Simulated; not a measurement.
# CH6B2ClGa: a spread of methods and bases

Aim: run CH6B2ClGa under a spread of inputs, and see what each costs and gives.

The runs use an electronic-structure code, Gaussian basis; the settings change from run to run.

**1. The relaxed structure**

The structure was relaxed beforehand with PBE0-D4 in a triple-zeta def2 set.

11 atoms, charge 0, spin multiplicity 1.

Atoms are counted from 1 here; the program's logs count them from 0.

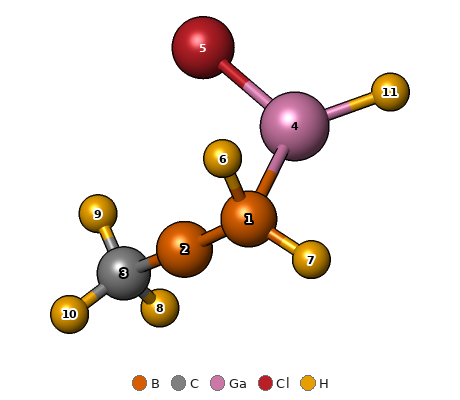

The structure; boron orange, carbon grey, gallium pink, chlorine red, hydrogen amber; atoms are numbered from 1 in the order of the file.

Geometry (Å):

```mol
CH6B2ClGa
  3D, bonds by distance, orders not assigned

 11 10  0  0  0  0  0  0  0  0999 V2000
    0.4881    1.3183   -0.6322 B   0  0
    0.6600    0.2361    0.4540 B   0  0
    0.7362   -0.8821    1.4752 C   0  0
   -1.0407    0.0799   -1.4452 Ga  0  0
   -2.5705   -0.7980   -0.1540 Cl  0  0
   -0.3652    2.1501   -0.3817 H   0  0
    1.2676    1.5179   -1.5200 H   0  0
    1.2030   -1.7680    1.0289 H   0  0
   -0.2786   -1.1717    1.7710 H   0  0
    1.3053   -0.6003    2.3640 H   0  0
   -1.4053   -0.0821   -2.9600 H   0  0
  1  2  8  0
  1  4  8  0
  1  6  8  0
  1  7  8  0
  2  3  8  0
  3  8  8  0
  3  9  8  0
  3 10  8  0
  4  5  8  0
  4 11  8  0
M  END
```

**2. wPBEh/6-31G***

This run has a point charge of -1.00 e beside it.

Input file in.yaml:

```yaml
crystal:
  periodic: [false, false, false]
  atoms:
    - {symbol: B, position_ang: [0.488125, 1.318328, -0.632235]}
    - {symbol: B, position_ang: [0.660001, 0.236062, 0.454024]}
    - {symbol: C, position_ang: [0.736186, -0.882069, 1.475233]}
    - {symbol: Ga, position_ang: [-1.040661, 0.079862, -1.445164]}
    - {symbol: Cl, position_ang: [-2.570502, -0.798004, -0.154001]}
    - {symbol: H, position_ang: [-0.365189, 2.150063, -0.381726]}
    - {symbol: H, position_ang: [1.267564, 1.517852, -1.520013]}
    - {symbol: H, position_ang: [1.203016, -1.767963, 1.028928]}
    - {symbol: H, position_ang: [-0.278619, -1.171699, 1.770983]}
    - {symbol: H, position_ang: [1.305335, -0.600300, 2.364005]}
    - {symbol: H, position_ang: [-1.405256, -0.082132, -2.960044]}
basis:
  gaussian: {orbitals: "6-31G*", point_charges: [{charge: -1.00, position_ang: [3.810, 0.409, -0.578]}]}
hamiltonian: {xc: {name: wPBEh}}
output: {forces: true}
```

Run with:

```
$ dft run in.yaml --threads 4 --pin off --events-out ev --progress --plain --max-ram 10444MiB
```

The program printed:

```text
Functional definition: wPBEh
  name "wPBEh"
  cite "Heyd, Scuseria & Ernzerhof, J. Chem. Phys. 118, 8207 (2003) doi:10.1063/1.1564060"
  cite "Krukau, Vydrov, Izmaylov & Scuseria, J. Chem. Phys. 125, 224106 (2006) doi:10.1063/1.2404663"
  cite "Heyd & Scuseria, J. Chem. Phys. 120, 7274 (2004) doi:10.1063/1.1668634"
  cite "Ernzerhof & Perdew, J. Chem. Phys. 109, 3313 (1998) doi:10.1063/1.476928"
  cite "Perdew, Burke & Ernzerhof, Phys. Rev. Lett. 77, 3865 (1996) doi:10.1103/PhysRevLett.77.3865"
  parent pbe
  parameter a = 0.25
  parameter omega = 0.11/bohr
  exchange = wpbe_x - a*pbe_x_sr(omega) + a*exact_x_sr(omega)
  correlation = pbe_c
1091 factors; integrals over basis functions are off by at most 5.2e-4 eV
127 factors; integrals over basis functions are off by at most 2.4e-7 eV
mean field evaluation 1: about -67361.8216 eV, gradient 4.8e1 eV
mean field evaluation 2: about -67361.1681 eV, gradient 5.1e1 eV
mean field evaluation 4: about -67367.1868 eV, gradient 1.7e0 eV
mean field evaluation 8: about -67367.3159 eV, gradient 1.6e-1 eV
mean field evaluation 16: about -67367.3160 eV, gradient 8.8e-5 eV
mean field -67367.31599191 eV, -2475.7031994959 hartree, gradient 3.1e-5 eV, S^2 0.000000; 0 other end points of the search recorded, 0 dependent functions left out
the calculation of the forces begins
reference -67367.31603694 eV, -2475.7032011507 hartree; 35, 35 occupied and 76, 76 virtual orbitals, 1091 factors
Total energy: -67367.31603694 eV, -2475.7032011507 hartree
Atom 0 at     0.488125     1.318328    -0.632235 Å, force    -0.405034     0.285454    -0.308798 eV/Å
Atom 1 at     0.660001     0.236062     0.454024 Å, force     0.789009    -0.024357    -0.155584 eV/Å
Atom 2 at     0.736186    -0.882069     1.475233 Å, force    -0.230641    -0.267598     0.203118 eV/Å
Atom 3 at    -1.040661     0.079862    -1.445164 Å, force     0.874920     0.411742    -0.037649 eV/Å
Atom 4 at    -2.570502    -0.798004    -0.154001 Å, force    -0.584670    -0.279955     0.233711 eV/Å
Atom 5 at    -0.365189     2.150063    -0.381726 Å, force    -0.188374     0.115269     0.006622 eV/Å
Atom 6 at     1.267564     1.517852    -1.520013 Å, force     0.075096    -0.070755     0.108089 eV/Å
Atom 7 at     1.203016    -1.767963     1.028928 Å, force     0.140914     0.066803    -0.053930 eV/Å
Atom 8 at    -0.278619    -1.171699     1.770983 Å, force    -0.067643    -0.015448     0.071308 eV/Å
Atom 9 at     1.305335    -0.600300     2.364005 Å, force     0.111097     0.037067     0.004538 eV/Å
Atom 10 at    -1.405256    -0.082132    -2.960044 Å, force    -0.231635    -0.102198    -0.206385 eV/Å
Dipole moment:     1.068319    -0.125336     0.273366 e Å
```

It took 7 s on 4 threads of Intel Xeon at 2.50GHz, shared host.

Largest force 0.968 eV/Å, dipole 5.33 D.

**3. r2SCAN/pcseg-2**

Set apart from the defaults: multiplicity 3, high accuracy.

in.yaml, as its differences from that of step 2:

```diff
@@ -15,4 +15,6 @@
 basis:
-  gaussian: {orbitals: "6-31G*", point_charges: [{charge: -1.00, position_ang: [3.810, 0.409, -0.578]}]}
-hamiltonian: {xc: {name: wPBEh}}
+  gaussian: {orbitals: pcseg-2}
+magnetization: {spin_polarized: true, initial_magnetization: 2}
+hamiltonian: {xc: {name: r2SCAN}}
+accuracy: high
 output: {forces: true}
```

The command is unchanged.

The program printed:

```text
Functional definition: r2SCAN
  name "r2SCAN"
  cite "Furness, Kaplan, Ning, Perdew & Sun, J. Phys. Chem. Lett. 11, 8208 (2020) doi:10.1021/acs.jpclett.0c02405"
  cite "Furness, Kaplan, Ning, Perdew & Sun, J. Phys. Chem. Lett. 11, 9248 (2020) doi:10.1021/acs.jpclett.0c03077"
  parent r2scan
  parameter k0 = 0.174
  parameter k1 = 0.065
  parameter a1 = 4.9479
  exchange = r2scan_x(k0 = k0, k1 = k1, a1 = a1)
  correlation = r2scan_c
4447 factors; integrals over basis functions are off by at most 6.6e-8 eV
mean field evaluation 1: about -67363.8156 eV, gradient 5.7e1 eV
mean field evaluation 2: about -67228.7140 eV, gradient 1.3e2 eV
mean field evaluation 4: about -67376.7404 eV, gradient 3.1e1 eV
mean field evaluation 8: about -67384.9876 eV, gradient 2.0e0 eV
mean field evaluation 16: about -67385.0092 eV, gradient 3.4e-2 eV
mean field evaluation 32: about -67385.0092 eV, gradient 2.3e-5 eV
mean field evaluation 64: about -67383.6942 eV, gradient 1.3e1 eV
mean field -67385.00924950 eV, -2476.3534147193 hartree, gradient 3.8e-8 eV, S^2 2.012546; 6 other end points of the search recorded, 0 dependent functions left out
the calculation of the forces begins
reference -67385.00925718 eV, -2476.3534150017 hartree; 36, 34 occupied and 215, 217 virtual orbitals, 4447 factors
Total energy: -67385.00925718 eV, -2476.3534150017 hartree
Atom 0 at     0.488125     1.318328    -0.632235 Å, force    -0.609962     2.756885    -1.154861 eV/Å
Atom 1 at     0.660001     0.236062     0.454024 Å, force    -0.194178    -2.894488     0.879176 eV/Å
Atom 2 at     0.736186    -0.882069     1.475233 Å, force     0.242086    -0.109197    -0.156062 eV/Å
Atom 3 at    -1.040661     0.079862    -1.445164 Å, force    -0.464503    -0.801252     0.241183 eV/Å
Atom 4 at    -2.570502    -0.798004    -0.154001 Å, force     0.297102     0.184947    -0.105231 eV/Å
Atom 5 at    -0.365189     2.150063    -0.381726 Å, force     0.409484     0.796100    -0.274706 eV/Å
Atom 6 at     1.267564     1.517852    -1.520013 Å, force    -0.176876    -0.013775    -0.172032 eV/Å
Atom 7 at     1.203016    -1.767963     1.028928 Å, force     0.060044    -0.069477     0.277988 eV/Å
Atom 8 at    -0.278619    -1.171699     1.770983 Å, force     0.070293     0.090959     0.135343 eV/Å
Atom 9 at     1.305335    -0.600300     2.364005 Å, force    -0.078021    -0.043116     0.162757 eV/Å
Atom 10 at    -1.405256    -0.082132    -2.960044 Å, force     0.444530     0.102415     0.166444 eV/Å
Dipole moment:     0.315875    -0.047947     0.037952 e Å
```

Run time: 2.7 min. Hardware: 4 threads of Intel Xeon at 2.50GHz, shared host; peak memory 2.1 GiB.

Largest force 3.051 eV/Å, dipole 1.55 D, ⟨S²⟩ 2.013.

**4. B2PLYP/def2-TZVP**

in.yaml, as its differences from that of step 3:

```diff
@@ -15,6 +15,4 @@
 basis:
-  gaussian: {orbitals: pcseg-2}
-magnetization: {spin_polarized: true, initial_magnetization: 2}
-hamiltonian: {xc: {name: r2SCAN}}
-accuracy: high
+  gaussian: {orbitals: def2-TZVP}
+hamiltonian: {xc: {name: B2PLYP}}
 output: {forces: true}
```

Same command.

The program printed:

```text
Functional definition: B2PLYP
  name "B2PLYP"
  cite "Grimme, J. Chem. Phys. 124, 034108 (2006) doi:10.1063/1.2148954"
  cite "Becke, Phys. Rev. A 38, 3098 (1988) doi:10.1103/PhysRevA.38.3098"
  cite "Lee, Yang & Parr, Phys. Rev. B 37, 785 (1988) doi:10.1103/PhysRevB.37.785"
  parameter a = 0.53
  parameter c = 0.27
  exchange = (1 - a)*b88_x + a*exact_x
  correlation = (1 - c)*lyp_c + c*(mp2_os + mp2_ss)
1419 factors; integrals over basis functions are off by at most 1.1e-3 eV
mean field evaluation 1: about -67361.2746 eV, gradient 4.6e1 eV
mean field evaluation 2: about -67361.3714 eV, gradient 4.6e1 eV
mean field evaluation 4: about -67366.3734 eV, gradient 6.3e0 eV
mean field evaluation 8: about -67366.4183 eV, gradient 2.7e-1 eV
mean field evaluation 16: about -67366.4186 eV, gradient 3.1e-4 eV
mean field -67366.41861094 eV, -2475.6702213534 hartree, gradient 7.7e-6 eV, S^2 0.000000; 0 other end points of the search recorded, 0 dependent functions left out
17 core orbitals not correlated: weight in the atoms' cores, before any rotation towards them, 1.000 or more for the frozen orbitals, at most 0.000 for the correlated occupied ones
reference -67366.41880334 eV, -2475.6702284242 hartree; 18, 18 occupied and 179, 179 virtual orbitals, 1419 factors
second order -26.30421607 eV of doubles, -0.00000000 eV of singles
the calculation of the forces begins
Total energy: -67373.52094168 eV, -2475.9312271941 hartree
Atom 0 at     0.488125     1.318328    -0.632235 Å, force     0.040855     0.159813    -0.038051 eV/Å
Atom 1 at     0.660001     0.236062     0.454024 Å, force     0.013216     0.068442    -0.078103 eV/Å
Atom 2 at     0.736186    -0.882069     1.475233 Å, force    -0.004818    -0.115971     0.112867 eV/Å
Atom 3 at    -1.040661     0.079862    -1.445164 Å, force     0.012199    -0.021899    -0.143935 eV/Å
Atom 4 at    -2.570502    -0.798004    -0.154001 Å, force    -0.113769    -0.050962     0.062489 eV/Å
Atom 5 at    -0.365189     2.150063    -0.381726 Å, force     0.083411    -0.060397    -0.024793 eV/Å
Atom 6 at     1.267564     1.517852    -1.520013 Å, force    -0.065684    -0.016535     0.091011 eV/Å
Atom 7 at     1.203016    -1.767963     1.028928 Å, force    -0.016934     0.038419     0.027419 eV/Å
Atom 8 at    -0.278619    -1.171699     1.770983 Å, force     0.070539     0.011614    -0.001699 eV/Å
Atom 9 at     1.305335    -0.600300     2.364005 Å, force    -0.032155    -0.020337    -0.050390 eV/Å
Atom 10 at    -1.405256    -0.082132    -2.960044 Å, force     0.013140     0.007812     0.043185 eV/Å
Dipole moment:     0.474655    -0.229472     0.237894 e Å
```

Wall time 25 s (4 threads of Intel Xeon at 2.50GHz, shared host); peak memory 0.73 GiB.

Largest force 0.169 eV/Å, dipole 2.78 D.

**5. RPBE/def2-SVP**

Options: the search for lower states set to light.

in.yaml, as its differences from that of step 4:

```diff
@@ -15,4 +15,4 @@
 basis:
-  gaussian: {orbitals: def2-TZVP}
-hamiltonian: {xc: {name: B2PLYP}}
-output: {forces: true}
+  gaussian: {orbitals: def2-SVP}
+hamiltonian: {xc: {name: RPBE}}
+scf: {lower_state_search: light}
```

The command is unchanged.

The program printed:

```text
Functional definition: RPBE
  name "RPBE"
  cite "Hammer, Hansen & Nørskov, Phys. Rev. B 59, 7413 (1999) doi:10.1103/PhysRevB.59.7413"
  cite "Perdew, Burke & Ernzerhof, Phys. Rev. Lett. 77, 3865 (1996) doi:10.1103/PhysRevLett.77.3865"
  parameter kappa = 0.804
  parameter beta = 0.06672455060314922
  exchange = rpbe_x(kappa = kappa, mu = beta*pi^2/3)
  correlation = pbe_c(beta = beta)
1364 factors; their error is unknown
mean field evaluation 1: about -67362.1844 eV, gradient 6.6e1 eV
mean field evaluation 2: about -67349.5328 eV, gradient 9.1e1 eV
mean field evaluation 4: about -67372.8789 eV, gradient 7.1e0 eV
mean field evaluation 8: about -67373.0395 eV, gradient 2.0e-1 eV
mean field evaluation 16: about -67372.9842 eV, gradient 6.8e-5 eV
mean field -67372.98415216 eV, -2475.9115005429 hartree, gradient 7.0e-5 eV, S^2 0.000000; 0 other end points of the search recorded, 0 dependent functions left out
reference -67372.98419506 eV, -2475.9115021194 hartree; 35, 35 occupied and 87, 87 virtual orbitals, 1364 factors
Total energy: -67372.98419506 eV, -2475.9115021194 hartree
```

It took 2.2 s on 4 threads of Intel Xeon at 2.50GHz, shared host.

**6. B97/pcseg-2**

in.yaml, as its differences from that of step 5:

```diff
@@ -15,4 +15,4 @@
 basis:
-  gaussian: {orbitals: def2-SVP}
-hamiltonian: {xc: {name: RPBE}}
-scf: {lower_state_search: light}
+  gaussian: {orbitals: pcseg-2}
+hamiltonian: {xc: {name: B97}}
+output: {forces: true}
```

Launched as before.

The program printed:

```text
Functional definition: B97
  name "B97"
  cite "Becke, J. Chem. Phys. 107, 8554 (1997) doi:10.1063/1.475007"
  parameter cx = 0.1943
  parameter cx0 = 0.8094
  parameter cx1 = 0.5073
  parameter cx2 = 0.7481
  parameter css0 = 0.1737
  parameter css1 = 2.3487
  parameter css2 = -2.4868
  parameter cos0 = 0.9454
  parameter cos1 = 0.7471
  parameter cos2 = -4.5961
  exchange = spin_sum(e_x_unif_s*poly(b97_u_x, cx0, cx1, cx2)) + cx*exact_x
  correlation = spin_sum(e_c_pw_same_spin*poly(b97_u_same, css0, css1, css2))
      + integral(e_c_pw_opposite_spin*poly(b97_u_opposite, cos0, cos1, cos2))
1498 factors; their error is unknown
mean field evaluation 1: about -67376.3576 eV, gradient 6.4e1 eV
mean field evaluation 2: about -67374.2662 eV, gradient 6.5e1 eV
mean field evaluation 4: about -67386.1566 eV, gradient 4.0e0 eV
mean field evaluation 8: about -67386.2017 eV, gradient 7.6e-2 eV
mean field evaluation 16: about -67386.4394 eV, gradient 8.2e-4 eV
mean field -67386.43937347 eV, -2476.4059708058 hartree, gradient 1.9e-5 eV, S^2 0.000000; 0 other end points of the search recorded, 0 dependent functions left out
the calculation of the forces begins
reference -67386.43941155 eV, -2476.4059722053 hartree; 35, 35 occupied and 216, 216 virtual orbitals, 1498 factors
Total energy: -67386.43941155 eV, -2476.4059722053 hartree
Atom 0 at     0.488125     1.318328    -0.632235 Å, force     0.103107     0.174168     0.010764 eV/Å
Atom 1 at     0.660001     0.236062     0.454024 Å, force     0.057857     0.095229    -0.046415 eV/Å
Atom 2 at     0.736186    -0.882069     1.475233 Å, force     0.005185    -0.075876     0.076477 eV/Å
Atom 3 at    -1.040661     0.079862    -1.445164 Å, force    -0.003828    -0.034684    -0.233132 eV/Å
Atom 4 at    -2.570502    -0.798004    -0.154001 Å, force    -0.224622    -0.106118     0.119612 eV/Å
Atom 5 at    -0.365189     2.150063    -0.381726 Å, force     0.051063     0.003370    -0.012691 eV/Å
Atom 6 at     1.267564     1.517852    -1.520013 Å, force    -0.020272     0.007444     0.035729 eV/Å
Atom 7 at     1.203016    -1.767963     1.028928 Å, force     0.017170    -0.034237     0.009150 eV/Å
Atom 8 at    -0.278619    -1.171699     1.770983 Å, force     0.004414    -0.020815     0.033786 eV/Å
Atom 9 at     1.305335    -0.600300     2.364005 Å, force     0.013672    -0.009617     0.029855 eV/Å
Atom 10 at    -1.405256    -0.082132    -2.960044 Å, force    -0.003746     0.001136    -0.023135 eV/Å
Dipole moment:     0.484613    -0.219721     0.225063 e Å
```

Wall time 17 s (4 threads of Intel Xeon at 2.50GHz, shared host); peak memory 0.84 GiB.

Largest force 0.276 eV/Å, dipole 2.77 D.

**7. B2GP-PLYP/def2-TZVPD**

Options: high accuracy, the search for lower states set to light.

in.yaml, as its differences from that of step 6:

```diff
@@ -15,4 +15,5 @@
 basis:
-  gaussian: {orbitals: pcseg-2}
-hamiltonian: {xc: {name: B97}}
-output: {forces: true}
+  gaussian: {orbitals: def2-TZVPD}
+hamiltonian: {xc: {name: B2GP-PLYP}}
+accuracy: high
+scf: {lower_state_search: light}
```

Same command.

The program printed:

```text
Functional definition: B2GP-PLYP
  name "B2GP-PLYP"
  cite "Karton, Tarnopolsky, Lamère, Schatz & Martin, J. Phys. Chem. A 112, 12868 (2008) doi:10.1021/jp801805p"
  cite "Becke, Phys. Rev. A 38, 3098 (1988) doi:10.1103/PhysRevA.38.3098"
  cite "Lee, Yang & Parr, Phys. Rev. B 37, 785 (1988) doi:10.1103/PhysRevB.37.785"
  parameter a = 0.65
  parameter c = 0.36
  exchange = (1 - a)*b88_x + a*exact_x
  correlation = (1 - c)*lyp_c + c*(mp2_os + mp2_ss)
4252 factors; integrals over basis functions are off by at most 4.8e-9 eV
mean field evaluation 1: about -67354.8412 eV, gradient 4.1e1 eV
mean field evaluation 2: about -67354.9110 eV, gradient 4.1e1 eV
mean field evaluation 4: about -67358.9791 eV, gradient 5.4e0 eV
mean field evaluation 8: about -67359.0166 eV, gradient 2.4e-1 eV
mean field evaluation 16: about -67359.0171 eV, gradient 2.9e-4 eV
mean field -67359.01705120 eV, -2475.3982190501 hartree, gradient 1.4e-8 eV, S^2 0.000000; 0 other end points of the search recorded, 0 dependent functions left out
17 core orbitals not correlated: weight in the atoms' cores, before any rotation towards them, 1.000 or more for the frozen orbitals, at most 0.000 for the correlated occupied ones
reference -67359.01707494 eV, -2475.3982199225 hartree; 18, 18 occupied and 230, 230 virtual orbitals, 4252 factors
second order -25.03260650 eV of doubles, -0.00000000 eV of singles
Total energy: -67368.02881328 eV, -2475.7293951981 hartree
```

It took 60 s on 4 threads of Intel Xeon at 2.50GHz, shared host; peak memory 2.1 GiB.

**8. B2GP-PLYP/def2-SVP**

Set apart from the defaults: multiplicity 3, density fitting with cc-pVTZ-jkfit, a point charge of 2.00 e beside it, relativity set to scalar.

in.yaml, as its differences from that of step 7:

```diff
@@ -15,5 +15,4 @@
 basis:
-  gaussian: {orbitals: def2-TZVPD}
-hamiltonian: {xc: {name: B2GP-PLYP}}
-accuracy: high
-scf: {lower_state_search: light}
+  gaussian: {orbitals: def2-SVP, fitting: {mean_field: cc-pVTZ-jkfit}, point_charges: [{charge: 2.00, position_ang: [5.890, -0.762, -0.946]}]}
+magnetization: {spin_polarized: true, initial_magnetization: 2}
+hamiltonian: {xc: {name: B2GP-PLYP}, pseudopotentials: {relativity: scalar}}
```

The command is unchanged.

The program printed:

```text
Functional definition: B2GP-PLYP
  name "B2GP-PLYP"
  cite "Karton, Tarnopolsky, Lamère, Schatz & Martin, J. Phys. Chem. A 112, 12868 (2008) doi:10.1021/jp801805p"
  cite "Becke, Phys. Rev. A 38, 3098 (1988) doi:10.1103/PhysRevA.38.3098"
  cite "Lee, Yang & Parr, Phys. Rev. B 37, 785 (1988) doi:10.1103/PhysRevB.37.785"
  parameter a = 0.65
  parameter c = 0.36
  exchange = (1 - a)*b88_x + a*exact_x
  correlation = (1 - c)*lyp_c + c*(mp2_os + mp2_ss)
745 factors; integrals over basis functions are off by at most 1.1e-1 eV
mean field evaluation 1: about -67780.9606 eV, gradient 2.8e1 eV
mean field evaluation 2: about -67780.9608 eV, gradient 2.8e1 eV
mean field evaluation 4: about -67786.2703 eV, gradient 2.8e0 eV
mean field evaluation 8: about -67786.4464 eV, gradient 3.0e-1 eV
mean field evaluation 16: about -67786.4504 eV, gradient 7.3e-3 eV
mean field evaluation 32: about -67786.3601 eV, gradient 1.6e0 eV
mean field -67786.45044260 eV, -2491.1061064593 hartree, gradient 4.7e-6 eV, S^2 2.020016; 2 other end points of the search recorded, 0 dependent functions left out
17 core orbitals not correlated: weight in the atoms' cores, before any rotation towards them, 1.000 or more for the frozen orbitals, at most 0.000 for the correlated occupied ones
reference -67786.45057770 eV, -2491.1061114240 hartree; 19, 17 occupied and 86, 88 virtual orbitals, 745 factors
second order -20.50110562 eV of doubles, -0.00000000 eV of singles
Total energy: -67793.83097572 eV, -2491.3773360487 hartree
Relativity: scalar
```

It took 9.5 s on 4 threads of Intel Xeon at 2.50GHz, shared host.

⟨S²⟩ 2.020.

(Continued in part 2 of 2.)
